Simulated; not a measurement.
# Ga on the Al site in AlGaN₂: how the atoms around it move

Ga on the Al site in AlGaN₂, a crystal with space group P3m1: neutral, in a supercell of 72 atoms. The atoms were relaxed with PBEsol.

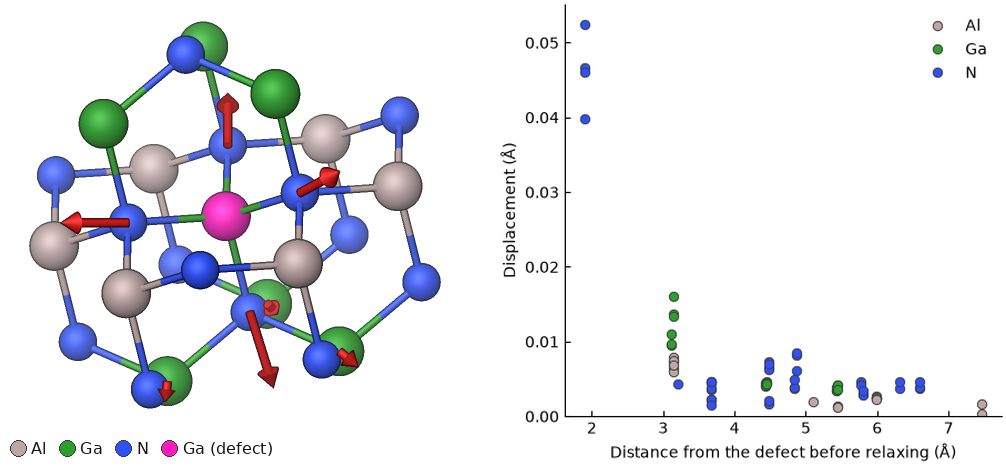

Left: the surroundings of the defect before relaxing, with arrows 29 times as long as the displacements. Right: how far each other atom moves.

The nearest neighbours of the Ga atom are four N. Their distance from it grows from 1.90 to 1.95 Å on average. The largest displacement of another atom is 0.05 Å; beyond 4.7 Å, half the shortest distance between a defect and its periodic image, no atom moves by more than 0.01 Å.

Measured cost: 75 s on 4 threads of Arm Neoverse V1, shared host (relaxation of atoms, PBEsol, Al17Ga19N36, 72 atoms, k-mesh 1×1×1, cutoff 420 eV).
